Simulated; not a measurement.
**HfO2: deformation potentials from strained cells**

Aim: how do the band edges of HfO2 move and split under small strains? The cell was relaxed beforehand at this level; its volume lies 0.4 % over that of the starting entry.

Calculated with an electronic-structure code; DFT PBEsol, scalar-relativistic, plane waves, PAW; PAW set soft_1.

### Step 1. Starting point

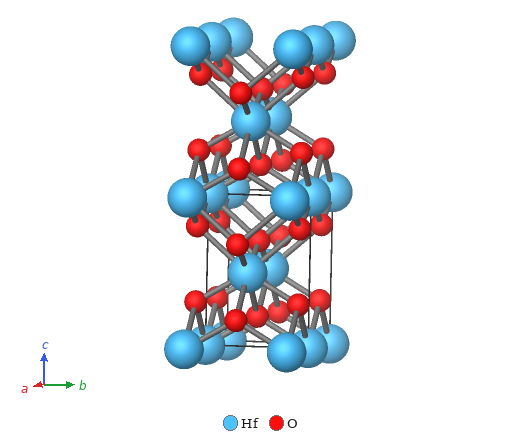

The cell as given, slightly off an axis (hafnium blue, oxygen red). 2×1×2 cells are drawn. Some periodic images of atoms are drawn too.

### Step 2. Tighter thresholds

The runs that follow take small differences, which need a base closer to rest than an ordinary relaxation gives.

File input.yaml:

```yaml
crystal:
  lattice:
    - [3.5673587557, 0.0, 0.0]
    - [0.0, 3.5673587557, 0.0]
    - [0.0, 0.0, 5.1664232074]
  atoms:
    - { symbol: Hf, position: [0.5, 0.5, 0.5] }
    - { symbol: Hf, position: [0.0, 0.0, 0.0] }
    - { symbol: O, position: [0.0, 0.5, 0.7001404762] }
    - { symbol: O, position: [0.5, 0.0, 0.7998595238] }
    - { symbol: O, position: [0.5, 0.0, 0.2998595238] }
    - { symbol: O, position: [0.0, 0.5, 0.2001404762] }
kpoints:
  mp_grid: { grid: [6, 6, 4] }
hamiltonian:
  xc: pbesol
  pseudopotentials: { kind: paw, paw: { folder: soft_1 }, xc_functional: pbe }
scf:
  occupations: { method: fixed }
output:
  forces: true
  stress: true
  eigenvalues: true
basis:
  ecutwfc: 600.0
relax:
  adjacent_minimum: "off"
  f_tol: 0.001
  max_steps: 60
  cell: { stress_tol: 0.01 }
```

Started as:

```sh
$ dft run input.yaml --threads 4 --pin off --max-ram 10240MiB --backend cpu --events-out ev --progress --plain --runs-dir out
```

Numbers of over 12 decimals in the logs are rounded to 6 here.

The program printed:

```text
Engine: dft, aarch64-unknown-linux-gnu
Pseudopotentials: kind: paw
Pseudopotential: Hf, paw, valence charge 26, recommended cutoff 420 eV (normal), soft_1/Hf.paw
Pseudopotential: O, paw, valence charge 6, recommended cutoff 420 eV (normal), soft_1/O.paw
Functional definition: PBEsol
  exchange = pbesol_x
  correlation = pbesol_c
Crystal: 6 atoms, lattice volume = 65.748 Å³
[...]
cell:  # Å, volume = 65.7482 Å³
    - [3.5673587557, 0.0, 0.0]
    - [0.0, 3.5673587557, 0.0]
    - [0.0, 0.0, 5.1664232074]
  atoms:
    - { symbol: Hf, position: [0.5, 0.5, 0.500000] }
    - { symbol: Hf, position: [0.0, 0.0, 0.0] }
    - { symbol: O, position: [0.0, 0.5, 0.700140] }
    - { symbol: O, position: [0.5, 0.0, 0.799860] }
    - { symbol: O, position: [0.5, 0.0, 0.299860] }
    - { symbol: O, position: [0.0, 0.5, 0.200140] }
[key lines of the parts left out:]
SCF converged after 6 iterations
Free energy (F): -33451.877793 eV
Fermi energy:    13.781137 eV
P = ⅓ Tr σ = -0.0014 GPa (-0.014 kbar)
```

It took 6.3 s on 4 threads of Arm Neoverse V1, shared host; peak memory 0.5 GiB; 24 s of CPU time.

Little changed from the start: no atom moved by 0.005 Å and no cell edge by 0.1 %.

A gap read on the k-mesh alone can miss the band edges.

Numbers from this step:

* free energy: -33451.8778 eV
* pressure: -0.001435 GPa
* energy per atom: -5575.3130 eV
* volume per atom: 10.96 Å³/atom
* VBM k: -0.5, -0.5, -0.5
* CBM k: 0, 0, 0
* gap on the ground-state mesh: 4.568 eV
* direct gap on the ground-state mesh: 4.652 eV

### Step 3. Curvature at the band edges

The curvature is taken from levels at small steps around each extremum, in 13 directions and at two step lengths.

input.yaml, the sections that differ from step 2:

```yaml
scf:
  occupations: { method: gaussian, width: 0.01 }
  n_extra_bands: 12
output:
  eigenvalues: true
  eigenstates:
    kpoints:
      - [0.0, 0.0, 0.0]
      - [0.004542102, 0.0, 0.0]
      - [0.0, 0.004542102, 0.0]
      - [0.0, 0.0, 0.006578094]
      - [0.003211751, 0.003211751, 0.0]
      - [0.003211751, -0.003211751, 0.0]
      - [0.003211751, 0.0, 0.004651415]
      - [0.003211751, 0.0, -0.004651415]
      [... 257 more points cut here ...]
checkpoint:
  read: start.run
  write: ck
  compress: false
  write_wavefunctions: false
  write_every: 100000
# crystal, kpoints, hamiltonian, basis: as in step 2
# relax: removed
```

The program printed:

```text
Warning: checkpoint.read: basis.xc_grid differs: saved 2, current 1 (points along each axis for each point of the dense box; where the key is left out runs that use forces, runs that use the stress, dielectric runs by a finite field, finite-displacement phonons, runs of phonons.displacement_patterns under a GGA or a meta-GGA, phonons by method: dfpt, dielectric runs by the response, runs on support functions, runs on [...]
[...]
--- Band table (eV; the first three rows and the last of 30) ---
  k-point 0: bands = [... 34 lower, 13.1817, 13.6576, 13.6969, 13.6969, 18.3491, 18.4027, 19.5633, 19.8891, ... 8 higher]
  k-point 1: bands = [... 34 lower, 12.8658, 12.8658, 13.7335, 13.7335, 18.5862, 18.6768, 19.5720, 19.6279, ... 8 higher]
  k-point 2: bands = [... 34 lower, 13.1555, 13.1555, 13.7689, 13.7689, 19.0695, 19.0695, 19.3324, 19.3324, ... 8 higher]
  k-point 29: bands = [... 34 lower, 12.3777, 12.3777, 13.7811, 13.7811, 19.6648, 19.6648, 19.9094, 19.9094, ... 8 higher]
[key lines of the parts left out:]
SCF converged after 2 iterations
Free energy (F): -33451.877800 eV
Fermi energy:    16.065107 eV
```

Wall time 15 s (4 threads); peak memory 0.87 GiB; 58 s of CPU time.

This step gave:

* gap: 4.568 eV
* least direct gap at the extrema: 4.652 eV

Principal masses from central differences at 0.008 and 0.03 1/Å; none where several bands meet, where no mass tensor could be fitted or where the gap at the point is too small for a parabola. Band extrema:

```
      band     point      k1      k2    k3  valleys in the zone  degeneracy  E - E_VBM (eV)  direct gap there (eV)  m1 (m_e)  m2 (m_e)  m3 (m_e)  DOS mass of one valley (m_e)  conductivity mass (m_e)  non-parabolicity (1/eV)
conduction         Γ       0       0     0                    1           1           4.568                  4.652     0.797     0.797     0.996                         0.859                    0.854                        -
conduction  Γ-X 0.93       0  0.4652     0                    4           1           5.006                  5.137     0.897      1.53      8.87                           2.3                      1.6                        -
conduction  Γ-M 0.76  0.3776  0.3776     0                    4           1           5.338                  5.661     0.808      1.93      2.58                          1.59                      1.4                        -
   valence         A    -0.5    -0.5  -0.5                    1           2               0                  5.884         -         -         -                             -                        -                        -
   valence         Z       0       0  -0.5                    1           2         -0.0122                  5.301         -         -         -                             -                        -                        -
```

The refined gap is 4.568 eV, within a few meV of the value on the ground-state mesh. Spin–orbit coupling is left out, and with these heavy atoms it can move the edges and change the masses.

### Step 4. Strained cell: uniform, +0.5 %

Uniform scaling of the cell gives the volume potentials and the stiffness against it.

The cell differs from the one that the last finished run ended in (a 3.567 → 3.585 Å, b 3.567 → 3.585 Å, c 5.166 → 5.192 Å).

File input.yaml:

```yaml
crystal:
  lattice:
    - [3.5851955495, 0.0, 0.0]
    - [0.0, 3.5851955495, 0.0]
    - [0.0, 0.0, 5.1922553234]
  atoms:
    - { symbol: Hf, position: [0.5, 0.5, 0.5] }
    - { symbol: Hf, position: [0.0, 0.0, 0.0] }
    - { symbol: O, position: [0.0, 0.5, 0.7001404762] }
    - { symbol: O, position: [0.5, 0.0, 0.7998595238] }
    - { symbol: O, position: [0.5, 0.0, 0.2998595238] }
    - { symbol: O, position: [0.0, 0.5, 0.2001404762] }
kpoints:
  mp_grid: { grid: [4, 4, 4] }
hamiltonian:
  xc: pbesol
  pseudopotentials: { kind: paw, paw: { folder: soft_1 }, xc_functional: pbe }
scf:
  occupations: { method: gaussian, width: 0.01 }
  n_extra_bands: 9
output:
  forces: true
  stress: true
  eigenvalues: true
  eigenstates:
    kpoints:
      - [0.0, 0.0, 0.0]
      - [0.0, -0.465185136, 0.0]
      - [-0.465185136, 0.0, 0.0]
      - [0.5, 0.5, 0.5]
  write_potential: true
  volumetric_format: npy
basis:
  ecutwfc: 600.0
relax:
  adjacent_minimum: "off"
  f_tol: 0.002
  max_steps: 30
```

The program printed:

```text
[...]
--- Relaxed structure (4 steps of the walk, 4 accepted, 0 SCFs on fresh bases) ---
  F+E_penalty+E_count = -33451.86803651 eV   max|allowed force component| = 6.951e-5 eV/Å
  atoms:
    - { symbol: Hf, position: [0.5, 0.5, 0.5] }
    - { symbol: Hf, position: [0, 0, 0] }
    - { symbol: O, position: [0, 0.5, 0.697300] }
    - { symbol: O, position: [0.5, 0, 0.802700] }
    - { symbol: O, position: [0.5, 0, 0.302700] }
    - { symbol: O, position: [0, 0.5, 0.197300] }
[key lines of the parts left out:]
SCF converged after 4 iterations
Free energy (F): -33451.868037 eV
Fermi energy:    15.762881 eV
P = ⅓ Tr σ = -2.9979 GPa (-29.979 kbar)
```

It took 7.3 s on 4 threads; peak memory 0.48 GiB; 27 s of CPU time.

Relaxation path:

```
step  energy less that of the first step (eV)  largest force component (eV/Å)
   1                                   0.0000                          0.0747
   2                                  -0.0013                          0.0499
   3                                  -0.0022                          0.0029
   4                                  -0.0022                          0.0001
```

Forces are held to the 16 operations that the run works with; a distortion that breaks them can't arise in this run.

The atoms that moved most (Å):

```
atom     dx     dy      dz  length
  O6  0.000  0.000  -0.015   0.015
  O4  0.000  0.000   0.015   0.015
  O5  0.000  0.000   0.015   0.015
  O3  0.000  0.000  -0.015   0.015
```

Final coordinates:

```
Hf O
1.0
     3.58520    0.00000    0.00000
     0.00000    3.58520    0.00000
     0.00000    0.00000    5.19226
Hf O
2 4
Direct
  0.50000 0.50000 0.50000
  0.00000 0.00000 0.00000
  0.00000 0.50000 0.69730
  0.50000 0.00000 0.80270
  0.50000 0.00000 0.30270
  0.00000 0.50000 0.19730
```

From the run's Fermi level; bands 1 to 38 are filled. Levels at the listed points:

```
     k1       k2   k3  band 36 (eV)  band 37 (eV)  band 38 (eV)  band 39 (eV)  band 40 (eV)  band 41 (eV)
      0        0    0        -2.381        -2.361        -2.361         2.288         2.325         3.491
      0  -0.4652    0        -3.529        -2.445        -2.383         2.694          2.74         3.709
-0.4652        0    0        -3.529        -2.445        -2.383         2.694          2.74         3.709
    0.5      0.5  0.5        -3.719        -2.314        -2.314         3.545         3.545         3.887
```

The pressure is -3.00 GPa.

### Step 5. Strained cell: uniform, -0.5 %

The same strain reversed: the difference of the two runs gives the linear term.

The cell differs from the one that the last finished run ended in (a 3.585 → 3.550 Å, b 3.585 → 3.550 Å, c 5.192 → 5.141 Å).

input.yaml: that of step 4 with these lines changed.

```diff
@@ -2,5 +2,5 @@
   lattice:
-    - [3.5851955495, 0.0, 0.0]
-    - [0.0, 3.5851955495, 0.0]
-    - [0.0, 0.0, 5.1922553234]
+    - [3.5495219619, 0.0, 0.0]
+    - [0.0, 3.5495219619, 0.0]
+    - [0.0, 0.0, 5.1405910914]
   atoms:
```

The program printed:

```text
[...]
Crystal: 6 atoms, lattice volume = 64.767 Å³
Basis set: ecut = 600 eV, 2149 PW (Γ), exchange–correlation on 60×60×90 points (8 copies of the dense FFT grid, shifted against one another)
Bands: 47, of which v1, the nominal top of the filled ones, is band 38 counted from 1 (37 counted from 0)
Symmetry: 16 space group operations
[...]
--- Relaxed structure (5 steps of the walk, 5 accepted, 0 SCFs on fresh bases) ---
  F+E_penalty+E_count = -33451.86768868 eV   max|allowed force component| = 7.722e-5 eV/Å
  atoms:
    - { symbol: Hf, position: [0.5, 0.5, 0.5] }
    - { symbol: Hf, position: [0, 0, 0] }
    - { symbol: O, position: [0, 0.5, 0.703019] }
    - { symbol: O, position: [0.5, 0, 0.796981] }
    - { symbol: O, position: [0.5, 0, 0.296981] }
    - { symbol: O, position: [0, 0.5, 0.203019] }
[key lines of the parts left out:]
SCF converged after 4 iterations
Free energy (F): -33451.867689 eV
Fermi energy:    16.385997 eV
P = ⅓ Tr σ = 3.2361 GPa (32.361 kbar)
```

It took 8.7 s on 4 threads; peak memory 0.47 GiB; 32 s of CPU time.

The steps of the relaxation:

```
step  energy less that of the first step (eV)  largest force component (eV/Å)
   1                                   0.0000                          0.0787
   2                                  -0.0013                          0.0521
   3                                  -0.0023                          0.0022
   4                                  -0.0023                          0.0022
   5                                  -0.0023                          0.0001
```

The run keeps the 16 symmetry operations that it works with, so distortions that break them were not tested.

The atoms that moved most (Å):

```
atom     dx     dy      dz  length
  O4  0.000  0.000  -0.015   0.015
  O5  0.000  0.000  -0.015   0.015
  O6  0.000  0.000   0.015   0.015
  O3  0.000  0.000   0.015   0.015
```

The relaxed structure:

```
Hf O
1.0
     3.54952    0.00000    0.00000
     0.00000    3.54952    0.00000
     0.00000    0.00000    5.14059
Hf O
2 4
Direct
  0.50000 0.50000 0.50000
  0.00000 0.00000 0.00000
  0.00000 0.50000 0.70302
  0.50000 0.00000 0.79698
  0.50000 0.00000 0.29698
  0.00000 0.50000 0.20302
```

From the run's Fermi level; bands 1 to 38 are filled. Levels at the listed points:

```
     k1       k2   k3  band 36 (eV)  band 37 (eV)  band 38 (eV)  band 39 (eV)  band 40 (eV)  band 41 (eV)
      0        0    0        -2.447        -2.388        -2.388         2.266         2.337         3.446
      0  -0.4652    0        -3.594        -2.523         -2.46         2.736         2.772         3.749
-0.4652        0    0        -3.594        -2.523         -2.46         2.736         2.772         3.749
    0.5      0.5  0.5        -3.669        -2.266        -2.266          3.64          3.64         3.788
```

The pressure is 3.24 GPa.

First to last step the energy falls by 0.002 eV; the largest move, 0.015 Å, is that of O4 and 3 other atoms alike.

### Step 6. Strained cell: along x, +0.5 %

A stretch along x gives the potentials and stresses for that axis.

The cell differs from the one that the last finished run ended in (a 3.550 → 3.585 Å, b 3.550 → 3.567 Å, c 5.141 → 5.166 Å).

input.yaml: that of step 5 with these lines changed.

```diff
@@ -2,5 +2,5 @@
   lattice:
-    - [3.5495219619, 0.0, 0.0]
-    - [0.0, 3.5495219619, 0.0]
-    - [0.0, 0.0, 5.1405910914]
+    - [3.5851955495, 0.0, 0.0]
+    - [0.0, 3.5673587557, 0.0]
+    - [0.0, 0.0, 5.1664232074]
   atoms:
```

The program printed:

```text
[...]
Crystal: 6 atoms, lattice volume = 66.077 Å³
Basis set: ecut = 600 eV, 2193 PW (Γ), exchange–correlation on 60×60×90 points (8 copies of the dense FFT grid, shifted against one another)
Bands: 47, of which v1, the nominal top of the filled ones, is band 38 counted from 1 (37 counted from 0)
Symmetry: 8 space group operations
[...]
--- Relaxed structure (5 steps of the walk, 5 accepted, 0 SCFs on fresh bases) ---
  F+E_penalty+E_count = -33451.87548462 eV   max|allowed force component| = 1.179e-3 eV/Å
  atoms:
    - { symbol: Hf, position: [0.5, 0.5, 0.500372] }
    - { symbol: Hf, position: [0.0, 0.0, -0.000371889] }
    - { symbol: O, position: [0.0, 0.5, 0.699277] }
    - { symbol: O, position: [0.5, 0.0, 0.800723] }
    - { symbol: O, position: [0.5, 0.0, 0.300224] }
    - { symbol: O, position: [0.0, 0.5, 0.199776] }
[key lines of the parts left out:]
SCF converged after 2 iterations
Free energy (F): -33451.875485 eV
Fermi energy:    15.961810 eV
P = ⅓ Tr σ = -1.1561 GPa (-11.561 kbar)
```

The job ended after 11 s (4 threads; peak memory 0.5 GiB; 43 s of CPU time).

Hardly anything moved in the relaxation; the energy changed by under 0.2 meV an atom.

From the run's Fermi level; bands 1 to 38 are filled. Levels at the listed points:

```
     k1       k2   k3  band 36 (eV)  band 37 (eV)  band 38 (eV)  band 39 (eV)  band 40 (eV)  band 41 (eV)
      0        0    0        -2.378        -2.376        -2.357         2.283         2.322         3.481
      0  -0.4652    0        -3.538        -2.458        -2.394         2.721         2.766         3.715
-0.4652        0    0        -3.545        -2.438        -2.377         2.685         2.727         3.736
    0.5      0.5  0.5        -3.697        -2.292        -2.292         3.573         3.573          3.86
```

### Step 7. Strained cell: along x, -0.5 %

The same strain reversed: the difference of the two runs gives the linear term.

The cell differs from the one that the last finished run ended in (a 3.585 → 3.550 Å).

input.yaml: that of step 6 with these lines changed.

```diff
@@ -2,3 +2,3 @@
   lattice:
-    - [3.5851955495, 0.0, 0.0]
+    - [3.5495219619, 0.0, 0.0]
     - [0.0, 3.5673587557, 0.0]
```

The program printed:

```text
[...]
Crystal: 6 atoms, lattice volume = 65.419 Å³
Basis set: ecut = 600 eV, 2181 PW (Γ), exchange–correlation on 60×60×90 points (8 copies of the dense FFT grid, shifted against one another)
Bands: 47, of which v1, the nominal top of the filled ones, is band 38 counted from 1 (37 counted from 0)
Symmetry: 8 space group operations
[...]
--- Relaxed structure (5 steps of the walk, 5 accepted, 0 SCFs on fresh bases) ---
  F+E_penalty+E_count = -33451.87542335 eV   max|allowed force component| = 8.911e-4 eV/Å
  atoms:
    - { symbol: Hf, position: [0.5, 0.5, 0.499642] }
    - { symbol: Hf, position: [0.0, 0.0, 0.000357679] }
    - { symbol: O, position: [0.0, 0.5, 0.701084] }
    - { symbol: O, position: [0.5, 0.0, 0.798916] }
    - { symbol: O, position: [0.5, 0.0, 0.299452] }
    - { symbol: O, position: [0.0, 0.5, 0.200548] }
[key lines of the parts left out:]
SCF converged after 2 iterations
Free energy (F): -33451.875423 eV
Fermi energy:    16.174637 eV
P = ⅓ Tr σ = 1.1769 GPa (11.769 kbar)
```

Wall time 12 s (4 threads); peak memory 0.49 GiB.

No atom moved by 0.005 Å in the relaxation.

From the run's Fermi level; bands 1 to 38 are filled. Levels at the listed points:

```
     k1       k2   k3  band 36 (eV)  band 37 (eV)  band 38 (eV)  band 39 (eV)  band 40 (eV)  band 41 (eV)
      0        0    0        -2.444        -2.383        -2.362         2.279         2.348         3.501
      0  -0.4652    0        -3.577        -2.501        -2.441         2.717         2.754          3.75
-0.4652        0    0        -3.569        -2.522        -2.459         2.755         2.795         3.728
    0.5      0.5  0.5        -3.681        -2.279        -2.279         3.623         3.623         3.821
```

### Step 8. Strained cell: along z, +0.5 %

A stretch along z gives the potentials and stresses for that axis.

The cell differs from the one that the last finished run ended in (a 3.550 → 3.567 Å, c 5.166 → 5.192 Å).

input.yaml: that of step 7 with these lines changed.

```diff
@@ -2,5 +2,5 @@
   lattice:
-    - [3.5495219619, 0.0, 0.0]
+    - [3.5673587557, 0.0, 0.0]
     - [0.0, 3.5673587557, 0.0]
-    - [0.0, 0.0, 5.1664232074]
+    - [0.0, 0.0, 5.1922553234]
   atoms:
```

The program printed:

```text
[...]
Crystal: 6 atoms, lattice volume = 66.077 Å³
Basis set: ecut = 600 eV, 2189 PW (Γ), exchange–correlation on 60×60×90 points (8 copies of the dense FFT grid, shifted against one another)
Bands: 47, of which v1, the nominal top of the filled ones, is band 38 counted from 1 (37 counted from 0)
Symmetry: 16 space group operations
[...]
--- Relaxed structure (4 steps of the walk, 4 accepted, 0 SCFs on fresh bases) ---
  F+E_penalty+E_count = -33451.87579350 eV   max|allowed force component| = 9.617e-4 eV/Å
  atoms:
    - { symbol: Hf, position: [0.5, 0.5, 0.5] }
    - { symbol: Hf, position: [0, 0, 0] }
    - { symbol: O, position: [0, 0.5, 0.698549] }
    - { symbol: O, position: [0.5, 0, 0.801451] }
    - { symbol: O, position: [0.5, 0, 0.301451] }
    - { symbol: O, position: [0, 0.5, 0.198549] }
[key lines of the parts left out:]
SCF converged after 2 iterations
Free energy (F): -33451.875794 eV
Fermi energy:    15.967540 eV
P = ⅓ Tr σ = -0.7513 GPa (-7.513 kbar)
```

The job ended after 7.3 s (4 threads; peak memory 0.48 GiB).

(Continued in part 2 of 2.)

[Launcher and loader lines and one remark on files are left out of these logs.]

[Logs are printed without paths, hosts, clocks, repeated set-up lines and the standing remarks that a program may print on its own settings, such as how far it seeks lower states.]

[Hosts, paths, dates, database ids (printed as entryN), source tags and the programs' standing remarks are cut or masked in the printed files.]
